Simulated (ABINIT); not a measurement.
# TiO₂: band-structure run (part 1 of 4)

The run: band-structure run of TiO₂ (9 atoms in the cell). Method and program: Kohn-Sham DFT of a periodic cell, PBEsol, JTH PAW PBE v2.0, no spin polarisation (ABINIT 10.8.3).

The structure derives from a Materials Project entry.

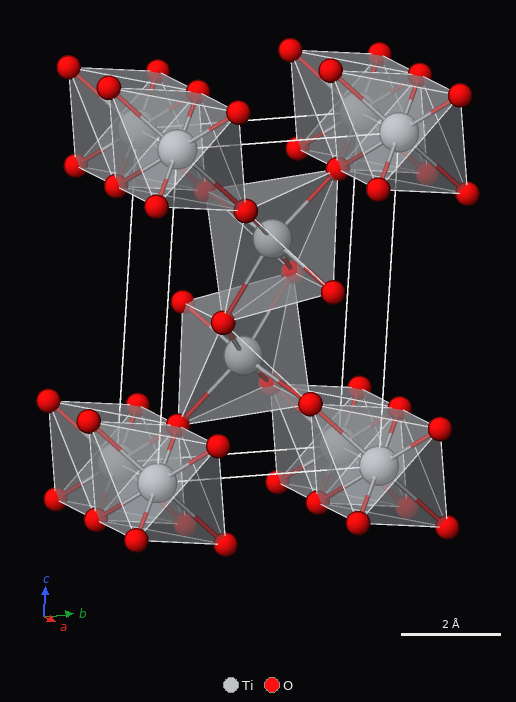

Fig. 1: The structure as given in the input (polyhedral view of the cell of the calculation, seen slightly off an axis; polyhedra are completed across the faces of the cell).

### Key numbers

- outcome: converged
- space group (tolerance 0.01 Å): C2/m (12)
- electrons treated: 72
- free energy: −7425.9490 eV
- Fermi energy of the self-consistent step: 4.813 eV
- gap on the k-point mesh: 2.26 eV
- gap on the band path: 2.22 eV
- pressure: −2.24 GPa
- largest force (length of the vector): 0.145 eV/Å
- hardware: 1 thread of Arm Neoverse V1, 24 GiB of memory available, shared host
- wall time: 12 min
- peak memory: 0.28 GiB

### The input
```
# Datasets: ground state, then fixed potential
ndtset 2

# Pseudopotentials
pp_dirpath "./"
pseudos "Ti.GGA_PBE-JTH.xml, O.GGA_PBE-JTH.xml"

# Structure
acell 3*1.0 Angstrom
rprim
     2.9682645463     0.0000000000     0.0000000000
     0.0002080834     4.7076067549     0.0000000000
     1.4835696211     0.2423534620     7.0834647979
ntypat 2
znucl 22 8
natom 9
typat 1 1 1 2 2 2 2 2 2
xred
     0.0033718700     0.0003888100     0.0007031900
     0.3446402100     0.4802596500     0.3169598700
     0.6617081400     0.5204743600     0.6844963600
     0.4400381600     0.1854376900     0.1285388000
     0.7779263400     0.2977287500     0.4518780700
     0.1012362400     0.3089534200     0.8062432200
     0.9064972100     0.6918369900     0.1951715700
     0.2294071500     0.7030072800     0.5495147300
     0.5680256700     0.8153000600     0.8728271800
chkprim 0
chksymtnons 0
tolsym 1.0e-6

# Plane-wave basis
ecut 23.0
pawecutdg 45.0
pawxcdev 0

# Exchange and correlation
ixc -116133

# Bands and occupations
occopt 3
tsmear 0.05 eV

# SCF cycle
nstep 100

# Output
iomode 3
prtwf 0
prteig 0
prtebands 0
prtden1 1

# Dataset 1
kptopt1 1
ngkpt1 6 4 3
nshiftk1 1
shiftk1 0.0 0.0 0.0
nband1 44
tolvrs1 1.0e-9

# Dataset 2: bands along X-G-Y
iscf2 -2
getden2 1
nband2 50
nbdbuf2 4
tolwfr2 1.0e-11
kptopt2 -2
ndivsm2 5
prteig2 1
prtvol2 -3
kptbounds2
     0.0000000000     0.0000000000     0.5000000000
     0.0000000000     0.0000000000     0.0000000000
     0.0000000000     0.5000000000     0.0000000000
```

Run as:
```bash
abinit run.abi > log 2>&1
```

### Output
```
.Version 10.8.3 of ABINIT
 DATASET    1 : space group P1 (#  1); Bravais aP (primitive triclinic)
================================================================================
 Values of the parameters that define the memory need for DATASET  1.
     intxc =       0    ionmov =       0      iscf =      17    lmnmax =      18
     lnmax =       6     mgfft =      60  mpssoang =       3    mqgrid =    4043
     natom =       9  nloc_mem =       2    nspden =       1   nspinor =       1
    nsppol =       1      nsym =       1    n1xccc =       1    ntypat =       2
    occopt =       3   xclevel =       2
       mpw =        3537          nfft =       64800          nkpt =          38
 PAW method is used; the additional fine FFT grid is defined by:
   mgfftf=        90    nfftf =    174960
================================================================================
================================================================================

 DATASET    2 : space group P1 (#  1); Bravais aP (primitive triclinic)
================================================================================
 Values of the parameters that define the memory need for DATASET  2.
     intxc =       0    ionmov =       0      iscf =      -2    lmnmax =      18
     lnmax =       6     mgfft =      60  mpssoang =       3    mqgrid =    4043
     natom =       9  nloc_mem =       2    nspden =       1   nspinor =       1
    nsppol =       1      nsym =       1    n1xccc =       1    ntypat =       2
    occopt =       3   xclevel =       2
       mpw =        3526          nfft =       64800          nkpt =          14
 PAW method is used; the additional fine FFT grid is defined by:
   mgfftf=        90    nfftf =    174960
================================================================================
================================================================================

--------------------------------------------------------------------------------
------------- Echo of variables that govern the present computation ------------
--------------------------------------------------------------------------------
 -outvars: echo values of preprocessed input variables --------
            acell      1.8897261259E+00  1.8897261259E+00  1.8897261259E+00 Bohr
              amu      4.78800000E+01  1.59994000E+01
          chkprim           0
      chksymtnons           0
             ecut      2.30000000E+01 Hartree
           getden1          0
           getden2          1
             iscf1         17
             iscf2         -2
              ixc     -116133
           jdtset        1    2
           kptopt1          1
           kptopt2         -2
         kptrlatt        6    0    0      0    4    0      0    0    3
          kptrlen1     3.36552424E+01
          kptrlen2     3.00000000E+01
            natom           9
            nband1         44
            nband2         50
           nbdbuf1          0
           nbdbuf2          4
           ndtset           2
           ndivsm1          0
           ndivsm2          5
            ngfft          27      40      60
          ngfftdg          36      54      90
             nkpt1         38
             nkpt2         14
            nstep         100
             nsym           1
           ntypat           2
           occopt           3
        pawecutdg      4.50000000E+01 Hartree
         pawxcdev           0
        prtebands           0
           prteig1          0
           prteig2          1
           prtvol1          0
           prtvol2         -3
            prtwf           0
            rprim      2.9682645463E+00  0.0000000000E+00  0.0000000000E+00
                       2.0808340000E-04  4.7076067549E+00  0.0000000000E+00
                       1.4835696211E+00  2.4235346200E-01  7.0834647979E+00
           shiftk1     0.00000000E+00  0.00000000E+00  0.00000000E+00
           shiftk2     5.00000000E-01  5.00000000E-01  5.00000000E-01
          spgroup           1
           tolsym      1.00000000E-06
           tolvrs1     1.00000000E-09
           tolvrs2     0.00000000E+00
           tolwfr1     0.00000000E+00
           tolwfr2     1.00000000E-11
           tsmear      1.83746611E-03 Hartree
            typat      1  1  1  2  2  2  2  2  2
           useylm           1
           xangst      1.1051914403E-02  2.0007851133E-03  4.9810216112E-03
                       1.4933152849E+00  2.3376898943E+00  2.2451740815E+00
                       2.9797311195E+00  2.6160786755E+00  4.8486058704E+00
                       1.4968845147E+00  9.0411954524E-01  9.1050006496E-01
                       2.9795457042E+00  1.5111040893E+00  3.2008624018E+00
                       1.4966781785E+00  1.6498270425E+00  5.7109954674E+00
                       2.9804181017E+00  3.3041969931E+00  1.3824909456E+00
                       1.4963307539E+00  3.4426586173E+00  3.8924682459E+00
                       2.9811199968E+00  4.0496447585E+00  6.1826406042E+00
            xcart      2.0885091388E-02  3.7809359010E-03  9.4127666725E-03
                       2.8219569080E+00  4.4175936674E+00  4.2427641190E+00
                       5.6308757447E+00  4.9436722204E+00  9.1625371874E+00
                       2.8287017748E+00  1.7085383256E+00  1.7205957604E+00
                       5.6305253605E+00  2.8555728765E+00  6.0487533061E+00
                       2.8283118560E+00  3.1177212655E+00  1.0792217340E+01
                       5.6321739529E+00  6.2440273830E+00  2.6125292588E+00
                       2.8276553187E+00  6.5056819317E+00  7.3556989385E+00
                       5.6335003424E+00  7.6527195008E+00  1.1683497477E+01
             xred      3.3718700000E-03  3.8881000000E-04  7.0319000000E-04
                       3.4464021000E-01  4.8025965000E-01  3.1695987000E-01
                       6.6170814000E-01  5.2047436000E-01  6.8449636000E-01
                       4.4003816000E-01  1.8543769000E-01  1.2853880000E-01
                       7.7792634000E-01  2.9772875000E-01  4.5187807000E-01
                       1.0123624000E-01  3.0895342000E-01  8.0624322000E-01
                       9.0649721000E-01  6.9183699000E-01  1.9517157000E-01
                       2.2940715000E-01  7.0300728000E-01  5.4951473000E-01
                       5.6802567000E-01  8.1530006000E-01  8.7282718000E-01
            znucl       22.00000    8.00000

================================================================================

 chkinp: Checking input parameters for consistency, jdtset=   1.

 chkinp: Checking input parameters for consistency, jdtset=   2.

================================================================================
== DATASET  1 ==================================================================

--- !DatasetInfo
iteration_state: {dtset: 1, }
dimensions: {natom: 9, nkpt: 38, mband: 44, nsppol: 1, nspinor: 1, nspden: 1, mpw: 3537, }
cutoff_energies: {ecut:  23.0, pawecutdg:  45.0, }
electrons: {nelect:   7.20000000E+01, charge:   0.00000000E+00, occopt:   3.00000000E+00, tsmear:   1.83746611E-03, }
meta: {optdriver: 0, ionmov: 0, optcell: 0, iscf: 17, paral_kgb: 0, }
...

 Real(R)+Recip(G) space primitive vectors, cartesian coordinates (Bohr,Bohr^-1):
 R(1)=  5.6092071  0.0000000  0.0000000  G(1)=  0.1782783 -0.0000079 -0.0373386
 R(2)=  0.0003932  8.8960875  0.0000000  G(2)=  0.0000000  0.1124090 -0.0038460
 R(3)=  2.8035403  0.4579817 13.3858085  G(3)=  0.0000000  0.0000000  0.0747060
 Unit cell volume ucvol=  6.6795180E+02 bohr^3
 Angles (23,13,12)=  8.80815119E+01  7.81776097E+01  8.99974674E+01 degrees

 Coarse grid specifications (used for wave-functions):

 getcut: wavevector=  0.0000  0.0000  0.0000  ngfft=  27  40  60
         ecut(hartree)=     23.000   => boxcut(ratio)=   2.03296

 Fine grid specifications (used for densities):

 getcut: wavevector=  0.0000  0.0000  0.0000  ngfft=  36  54  90
         ecut(hartree)=     45.000   => boxcut(ratio)=   2.01022

--- Pseudopotential description ------------------------------------------------
- pspini: atom type   1  psp file is ./Ti.GGA_PBE-JTH.xml
 Pseudopotential format is: paw10
 basis_size (lnmax)=  6 (lmn_size= 18), orbitals=   0   0   1   1   2   2
 Spheres core radius: rc_sph= 2.30802695
 Shapefunction is BESSEL type: shapef(r,l)=aa(1,l)*jl(q(1,l)*r)+aa(2,l)*jl(q(2,l)*r)
 Radius for shape functions =  2.01037111
 Compensation charge density is not taken into account in XC energy/potential

- pspini: atom type   2  psp file is ./O.GGA_PBE-JTH.xml
 Pseudopotential format is: paw10
 basis_size (lnmax)=  4 (lmn_size=  8), orbitals=   0   0   1   1
 Spheres core radius: rc_sph= 1.41465230
 Shapefunction is SIN type: shapef(r)=[sin(pi*r/rshp)/(pi*r/rshp)]**2
 Radius for shape functions =  1.20231231
 Compensation charge density is not taken into account in XC energy/potential

   7.49073600E+03                                ecore*ucvol(ha*bohr**3)
--------------------------------------------------------------------------------

================================================================================

--- !BeginCycle
iteration_state: {dtset: 1, }
solver: {iscf: 17, nstep: 100, nline: 4, wfoptalg: 10, }
tolerances: {tolvrs: 1.00E-09, }
...

     iter   Etot(hartree)      deltaE(h)  residm     nres2
 ETOT  1  -263.79096265726    -2.638E+02 1.101E+01 1.338E+01
 ETOT  2  -273.57591206903    -9.785E+00 1.966E-01 2.506E+02
 ETOT  3  -273.45270468988     1.232E-01 1.889E-01 2.069E+02
 ETOT  4  -273.11925833940     3.334E-01 3.802E-02 8.805E+01
 ETOT  5  -272.89262284870     2.266E-01 3.068E-02 5.428E+00
 ETOT  6  -272.90293552908    -1.031E-02 1.079E-02 3.778E+00
 ETOT  7  -272.89851427913     4.421E-03 8.929E-03 1.134E-01
 ETOT  8  -272.89868025277    -1.660E-04 3.058E-03 6.175E-02
 ETOT  9  -272.89896935153    -2.891E-04 2.771E-03 2.692E-01
 ETOT 10  -272.89859247991     3.769E-04 4.779E-03 1.722E-02
 ETOT 11  -272.89861860144    -2.612E-05 5.440E-04 1.209E-02
 ETOT 12  -272.89858834754     3.025E-05 9.282E-04 1.363E-03
 ETOT 13  -272.89859117585    -2.828E-06 6.928E-04 3.402E-04
 ETOT 14  -272.89859091855     2.573E-07 3.145E-04 7.378E-05
 ETOT 15  -272.89859090219     1.637E-08 3.775E-04 2.268E-05
 ETOT 16  -272.89859089796     4.233E-09 3.032E-04 4.297E-06
 ETOT 17  -272.89859090010    -2.146E-09 2.260E-04 1.637E-06
 ETOT 18  -272.89859089937     7.343E-10 1.358E-04 5.463E-07
 ETOT 19  -272.89859089871     6.557E-10 1.057E-04 1.910E-07
 ETOT 20  -272.89859089871     2.103E-12 8.728E-05 4.997E-08
 ETOT 21  -272.89859089870     1.069E-11 5.151E-05 2.405E-08
 ETOT 22  -272.89859089868     2.325E-11 5.878E-05 1.071E-08
 ETOT 23  -272.89859089866     1.336E-11 6.023E-05 2.577E-09
 ETOT 24  -272.89859089866     1.364E-12 5.445E-05 1.016E-09
 ETOT 25  -272.89859089866    -1.705E-13 5.581E-05 4.365E-10

 At SCF step   25       nres2   =  4.37E-10 < tolvrs=  1.00E-09 =>converged.

 Cartesian components of stress tensor (hartree/bohr^3)
  sigma(1 1)=  1.10553031E-04  sigma(3 2)=  6.92642849E-06
  sigma(2 2)=  4.14367601E-05  sigma(3 1)= -2.26760520E-07
  sigma(3 3)=  7.59529009E-05  sigma(2 1)=  6.00424796E-07

--- !ResultsGS
iteration_state: {dtset: 1, }
comment   : Summary of ground state results
lattice_vectors:
- [  5.6092071,   0.0000000,   0.0000000, ]
- [  0.0003932,   8.8960875,   0.0000000, ]
- [  2.8035403,   0.4579817,  13.3858085, ]
lattice_lengths: [   5.60921,    8.89609,   13.68391, ]
lattice_angles: [ 88.082,  78.178,  89.997, ] # degrees, (23, 13, 12)
lattice_volume:   6.6795180E+02
convergence: {deltae: -1.705E-13, res2:  4.365E-10, residm:  5.581E-05, diffor: null, }
etotal    :  -2.72898591E+02
entropy   :   0.00000000E+00
fermie    :   1.76870335E-01
cartesian_stress_tensor: # hartree/bohr^3
- [  1.10553031E-04,   6.00424796E-07,  -2.26760520E-07, ]
- [  6.00424796E-07,   4.14367601E-05,   6.92642849E-06, ]
- [ -2.26760520E-07,   6.92642849E-06,   7.59529009E-05, ]
pressure_GPa:  -2.2354E+00
xred      :
- [  3.3719E-03,   3.8881E-04,   7.0319E-04, Ti]
- [  3.4464E-01,   4.8026E-01,   3.1696E-01, Ti]
- [  6.6171E-01,   5.2047E-01,   6.8450E-01, Ti]
- [  4.4004E-01,   1.8544E-01,   1.2854E-01,  O]
- [  7.7793E-01,   2.9773E-01,   4.5188E-01,  O]
- [  1.0124E-01,   3.0895E-01,   8.0624E-01,  O]
- [  9.0650E-01,   6.9184E-01,   1.9517E-01,  O]
- [  2.2941E-01,   7.0301E-01,   5.4951E-01,  O]
- [  5.6803E-01,   8.1530E-01,   8.7283E-01,  O]
cartesian_forces: # hartree/bohr
- [  2.03401992E-05,  -3.63542329E-05,   3.74674047E-05, ]
- [  8.96935595E-05,   1.92544753E-04,   2.70528369E-03, ]
- [  5.32844376E-06,  -1.28287580E-04,  -2.80843106E-03, ]
- [ -5.44141637E-05,  -7.00512740E-04,  -2.51572511E-04, ]
- [  1.67748304E-04,   2.62342605E-03,  -5.30542807E-04, ]
- [ -7.36866153E-05,  -1.47096948E-05,  -3.15408209E-04, ]
- [  6.09214748E-06,   3.81809677E-06,   2.55371699E-04, ]
- [ -4.50076277E-05,  -2.63366456E-03,   6.26851677E-04, ]
- [ -1.16094247E-04,   6.93739903E-04,   2.80980120E-04, ]
force_length_stats: {min:   5.60282105E-05, max:   2.81136464E-03, mean:   1.45042697E-03, }
...

 Integrated electronic density in atomic spheres:
 ------------------------------------------------
 Atom  Sphere_radius  Integrated_density
    1        2.30803         10.34303088
    2        2.30803         10.37368557
    3        2.30803         10.37599033
    4        1.41465          4.57638158
    5        1.41465          4.56749238
    6        1.41465          4.56770158
    7        1.41465          4.56378126
    8        1.41465          4.55616230
    9        1.41465          4.57348042

================================================================================

 ----iterations are completed or convergence reached----

 Mean square residual over all n,k,spin=   15.214E-08; max=  55.814E-06
 reduced coordinates (array xred) for    9 atoms
       0.003371870000      0.000388810000      0.000703190000
       0.344640210000      0.480259650000      0.316959870000
       0.661708140000      0.520474360000      0.684496360000
       0.440038160000      0.185437690000      0.128538800000
       0.777926340000      0.297728750000      0.451878070000
       0.101236240000      0.308953420000      0.806243220000
       0.906497210000      0.691836990000      0.195171570000
       0.229407150000      0.703007280000      0.549514730000
       0.568025670000      0.815300060000      0.872827180000
 rms dE/dt=  1.2277E-02; max dE/dt=  3.7539E-02; dE/dt below (all hartree)
    1      -0.000092495557      0.000342075551     -0.000639852100
    2      -0.000481512915     -0.001694257123     -0.036649996454
    3      -0.000008291512      0.001159928553      0.037538989610
    4       0.000326817144      0.006250517124      0.003742930149
    5      -0.000919338138     -0.023319620483      0.005332028647
    6       0.000434920315      0.000149560820      0.004337368450
    7      -0.000012575284     -0.000015295405     -0.003535130454
    8       0.000274053936      0.023448001082     -0.007156511312
    9       0.000672793503     -0.006152852100     -0.003851336941

 cartesian coordinates (angstrom) at end:
    1      0.01105191440250     0.00200078511332     0.00498102161124
    2      1.49331528487305     2.33768989425548     2.24517408149196
    3      2.97973111948409     2.61607867546065     4.84860587035069
    4      1.49688451466476     0.90411954523838     0.91050006496431
    5      2.97954570415880     1.51110408929431     3.20086240178799
    6      1.49667817848064     1.64982704252248     5.71099546741554
    7      2.98041810171038     3.30419699308716     1.38249094564588
    8      1.49633075393274     3.44265861730737     3.89246824588252
    9      2.98111999677619     4.04964475852707     6.18264060418033
```
